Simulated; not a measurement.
# The substitutional impurity Cl_O in Al2O3 (R-3c) at charge +1, part 2 of 2

One charge state (+1) of a substitutional impurity in Al2O3 (R-3c), run in a cell of 80 host atoms with 1 O taken out and 1 Cl put in.

Plane-wave PAW DFT, PBEsol; relaxation and single points of a defect supercell at fixed charge in a uniform background.

So far: The starting structure; Geometry, PBEsol.

**3. Single point**

Level of this step: plane-wave PAW DFT, PBEsol; single point of a charged defect supercell on the structure relaxed with PBEsol; PAW set soft_1.

Defect states can disperse in a cell of this size, so the energy is taken again at a 2×2×2 shifted mesh, on the relaxed structure. This run also reports how far each state near the gap is spread.

The sampling is now a 2×2×2 shifted mesh.

The input, qp1.point/input.yaml:

```yaml
crystal:
  checkpoint: "../qp1.relax.run"
  host: checkpoint
total_charge: 1
basis:
  ecutwfc: 420
  xc_grid: 2
hamiltonian:
  xc: pbesol
  pseudopotentials: { kind: paw, paw: { folder: soft_1 }, xc_functional: pbe }
kpoints:
  mp_grid: { grid: [2, 2, 2], shift: [0.5, 0.5, 0.5] }
scf:
  occupations: { method: fermi_dirac, width: 0.01 }
  max_iter: 80
output:
  forces: true
  eigenvalues: true
  charged_corrections:
    epsilon: [3.29, 3.29, 3.26]
    static_epsilon: [9.66, 9.66, 11.75]
    defect_position: [0.625, 0.277916, 0.472084]
  eigenstates: { localisation: true }
  populations: true
  band_densities: [{ bands: [v1, v1] }, { bands: [c1, c1] }]
  write_density: true
  write_potential: true
  volumetric_format: npy
checkpoint:
  read: "../qp1.relax.run"
  write: "../qp1.point.run"
  compress: false
  write_wavefunctions: false
  write_every: 100000
```

Run with:

```bash
> dft run input.yaml --threads 4 --pin off --max-ram 7536MiB --backend cpu --events-out ev --progress --plain --runs-dir out
```

Numbers of over 12 decimals in the logs are rounded to 6 here.

The program printed:

```text
[...]
Warning: the atoms were moved onto the symmetric positions of the space group found under crystal.symmetry.tolerance 1.0e-5 (fractional; [...]
Warning: checkpoint.read: the run can stay near the saved state's solution: 30 site(s) moved relative to the saved geometry (max |Δs| = 7.017e-6 fractional); [...]
crystal.checkpoint: the structure is that of <dir>, a `relax` run, at its step 6: its result, under pbesol at a charge of 1 e; 80 atoms read, 0 with a starting moment; crystal.structure_sha256 for this input is
[...]
Crystal: 80 atoms, lattice volume = 684.717 Å³
Basis set: ecut = 420 eV, 13355 PW (Γ), exchange–correlation on 144×144×144 points (8 copies of the dense FFT grid, shifted against one another)
Bands: 272, of which v1, the nominal top of the filled ones, is band 192 counted from 1 (191 counted from 0)
Symmetry: 2 space group operations
[...]
k-points: 3 of 8 (time reversal used)
[...]
iter 1 solved again at ethr=2.47e-7 eV; its pass at ethr=3.10e-3 eV (dr2=9.48e-4 eV) is discarded
[...]
SCF iter   6: F=-44338.526009 eV  HF=-44338.526009 eV  |F-HF|=3.03e-9  |Δ(HF+E_count)|=   6.09e-8  Δρ=1.17e-6  dr2=7.64e-9  ethr=2.60e-11  ⟨swp⟩=6.0  Hψ=4686  notcnv=0
SCF 1 converged in 6 iterations: F = -44338.526009 eV  dr2 = 7.64e-9
[...]
SCF converged after 6 iterations
Free energy (F): -44338.526009 eV
[...]
Internal energy: -44338.526009 eV  (E = F + TS)
E sigma→0 (E₀):  -44338.526009 eV
Fermi energy:    10.879511 eV
[...]
--- Forces (eV/Å), atoms counted from 1 ---
  atom   1  Al     0.00078026    -0.00059240     0.00625202
  atom   2  Al    -0.00490193    -0.00159549    -0.00931713
  [... 13 atoms left out ...]
  atom  16  O      0.00805020     0.00721416     0.00184626
  [... 1 atom left out ...]
  atom  18  O     -0.00603917     0.00810115    -0.00014707
  [... 22 atoms left out ...]
  atom  41  Al     0.00383270     0.00344745     0.00931713
  [... 3 atoms left out ...]
  atom  45  O      0.00965479     0.00187516    -0.00188612
  [... 3 atoms left out ...]
  atom  49  Cl     0.00601657    -0.01042101     0.00000000
  [... 3 atoms left out ...]
  atom  53  Al    -0.00151942     0.00048949     0.00362555
  atom  54  Al     0.00033580     0.00156060    -0.00362555
  [... 3 atoms left out ...]
  atom  58  O     -0.00399622     0.00928065     0.00014707
  [... 21 atoms left out ...]
  atom  80  O     -0.01027275    -0.00336460    -0.00184626
  max |Σ_I F_I| component: 2.32e-6 eV/Å
[...]
F Makov-Payne    = n/a  (the rows are of the electrons' constant alone; dft place-levels tells what screens the charge)
[...]
--- Band table (eV) ---
[...]
[... further k-points left out ...]
--- Löwdin populations: 80 sites ---
  site symbol       q [e]
     0     Al      1.7302
     1     Al      1.8158
  [... 13 atoms left out ...]
    15      O      6.7693
  [... 1 atom left out ...]
    17      O      6.7681
  [... 22 atoms left out ...]
    40     Al      1.8158
  [... 3 atoms left out ...]
    44      O      6.7701
  [... 3 atoms left out ...]
    48     Cl      6.8843
  [... 3 atoms left out ...]
    52     Al      1.7819
    53     Al      1.7819
  [... 3 atoms left out ...]
    57      O      6.7681
  [... 21 atoms left out ...]
    79      O      6.7693
  spilling = 0.007951 (of n_electrons = 384.000000)
--- Band densities, each state counted as filled ---
  window                                       electrons  max residual (eV)  cut levels
  bands: [v1, v1]                               2.000000             3.4e-9           0
  bands: [c1, c1]                               2.000000             9.3e-5           0
```

Wall time 51 s (4 threads of Arm Neoverse V1, shared host); peak memory 2.8 GiB; 3.3 min of CPU time.

In the SCF lines HF is the Harris–Foulkes energy and dr2 the Hartree energy of the density residual, in eV; the loop may stop once dr2 is under the threshold and the program's other checks hold. Hψ counts applications of the Hamiltonian.

Under PBEsol at a 2×2×2 shifted mesh the largest force component on this structure is 0.01 eV/Å.

From eigenstates.tsv, first k-point; energies on the run's zero. The participation number counts the atoms that a state is spread over, of 80; bands count from 0.

```tsv
spin	band	energy (eV)	occupation	participation	largest share on	share
both	186	7.437	2.00	36.7	O36	0.07
both	187	7.469	2.00	36.7	O10	0.06
both	188	7.483	2.00	41.5	O59	0.04
both	189	7.495	2.00	34.5	O47	0.07
both	190	7.628	2.00	48.4	O16	0.03
both	191	7.691	2.00	43.8	O26	0.04
both	192	14.068	0.00	79.1	O7	0.01
both	193	15.457	0.00	11.0	Cl49	0.24
both	194	15.517	0.00	69.8	Cl49	0.04
both	195	15.794	0.00	9.8	Cl49	0.26
both	196	16.289	0.00	22.1	Cl49	0.17
```

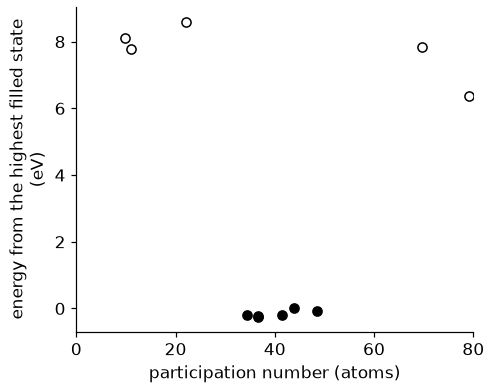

States next to the filling edge at the first k-point: energy against spread. Filled marks are occupied, open marks empty.

Under PBEsol at the first k-point of a 2×2×2 shifted mesh, the highest filled state is spread over 44 of 80 atoms, and the lowest empty one, 6.38 eV above it, is spread over 79 of 80 atoms.

Valence electrons by atom (Löwdin), nearest atoms first, with the excess over far atoms of the same element, which can also hold differences between inequivalent host sites (the log counts sites from 0):

```tsv
atom	distance from the centre (Å)	electrons	excess
Cl49	0.15	6.884	-
Al54	2.14	1.782	0.046
Al53	2.15	1.782	0.046
Al41	2.20	1.816	0.080
Al2	2.20	1.816	0.080
O80	2.53	6.769	-0.001
O16	2.53	6.769	-0.001
O58	2.66	6.768	-0.002
```

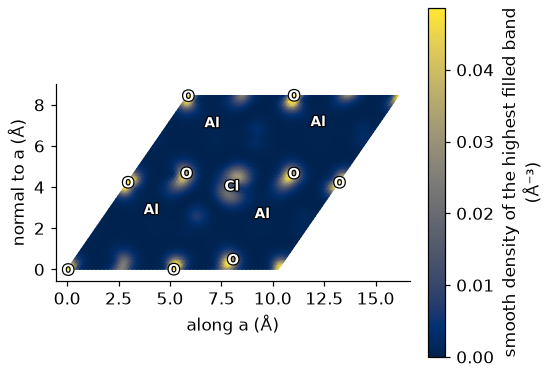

Smooth density of the highest filled band in the ac plane at fractional y = 0.278, through the centre, with atoms of Al and O and Cl within 0.45 Å of it.

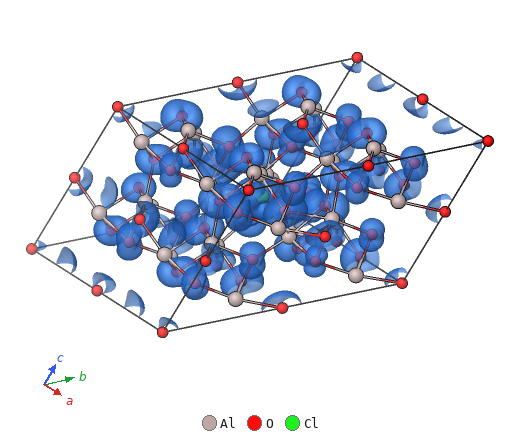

Surface of smooth density of the highest filled band = 0.0064 Å⁻³, which holds about 70 % of the integral of its size. Bonds to atoms that aren't drawn are left out.

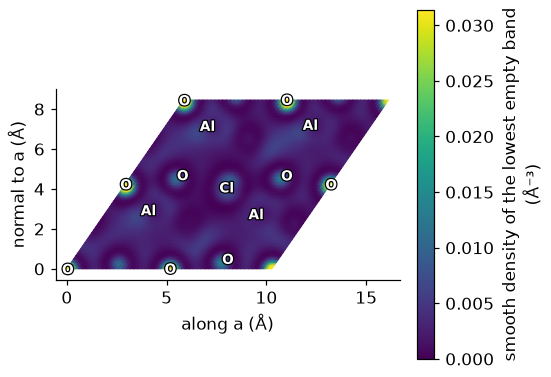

Smooth density of the lowest empty band in the ac plane at fractional y = 0.278, through the centre, with atoms of Al and O and Cl within 0.45 Å of it.

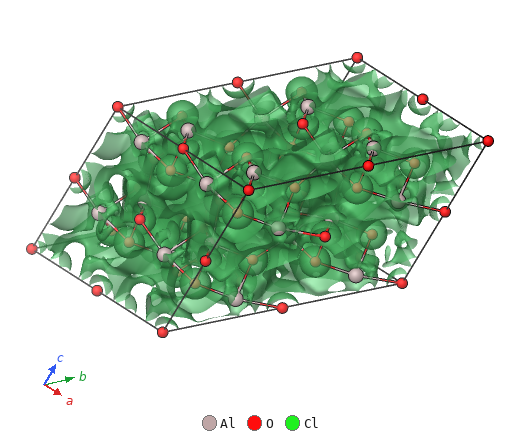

Surface of smooth density of the lowest empty band = 0.0026 Å⁻³, which holds about 70 % of the integral of its size. Bonds to atoms that aren't drawn are left out.

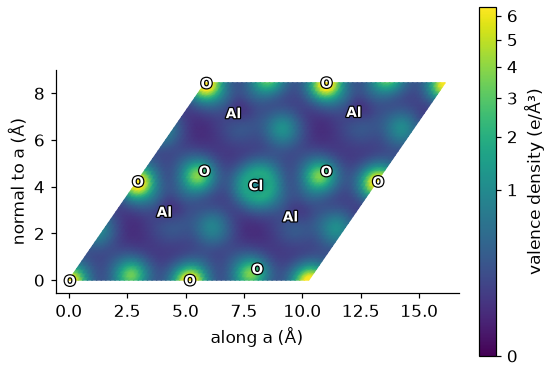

Valence density in the ac plane at fractional y = 0.278, through the centre, with atoms of Al and O and Cl within 0.45 Å of it. It is the smooth field of the valence electrons, not physical close to the nuclei. The colour scale is stretched toward low values.

From the caveats of place-levels on the PBEsol run of this state at a 2×2×2 shifted mesh, each cut to its opening words:

- charge +1: it parts from the run at its places by a charge that spreads by about 3.7 Å along one vector (1.4 Å or more is wide), by its potential at epsilon [3.29, 3.29, [...]
- charge +1: its displacements don't fall off away from the defect: farther atoms stand 0.012 Å off the host's places

**4. Results**

| Quantity | Value |
| --- | --- |
| charge | +1 |
| total moment | none, the run has no spin polarisation |
| energy gained in the first finished relaxation of this state as set up | 6.22 eV, from the randomly displaced start |
| largest displacement from the ideal sites | 0.34 Å |
| neighbours of Cl49 | Al 2.13, Al 2.13, Al 2.26, Al 2.26, O 2.66, O 2.66, O 2.69, O 2.69, O 2.69, O 2.69 Å |
| move of Cl49 off its site | 0.15 Å |
| highest filled state at the first k-point | spread over 44 of 80 atoms |
| lowest empty state at the first k-point | 6.38 eV above it, spread over 79 of 80 atoms |

**Reading.** At charge +1 the cell relaxes by 6.22 eV from its start (a figure that depends in part on that start) in its first finished relaxation; after the last one (PBEsol) atoms stand up to 0.34 Å from the ideal sites; at the first k-point the highest filled state is spread over 44 of 80 atoms and the lowest empty one lies 6.38 eV above it. place-levels (PBEsol) holds charge +1 at 0 μB, and puts (+1/0) at 6.06 eV (with band filling) above the valence top, with a gap of 6.04 eV. The energy fell by 6.216 eV from the randomly displaced start; against the sites as typed, Al41 ends farthest off, by 0.34 Å, once the mean shift is taken out. Against a neutral run at the same places, place-levels reads the difference in charge as wide (3.69 Å where it is widest against the cell, wide from 1.36 Å); the carrier so read can be that of either run. Limits: PBEsol makes the gap too small and tends to spread out bound carriers.

[Logs are printed without paths, hosts, clocks, repeated set-up lines and the standing remarks that a program may print on its own settings, such as how far it seeks lower states.]

[Hosts, paths, dates, database ids (printed as entryN), source tags and the programs' standing remarks are cut or masked in the printed files.]

[A defect's name tells the site on which it was built; relaxed atoms can leave that site.]

[For some hosts the program warned that the k-mesh of the response run may be too coarse for force constants and the static dielectric constant; such warnings are not shown here.]
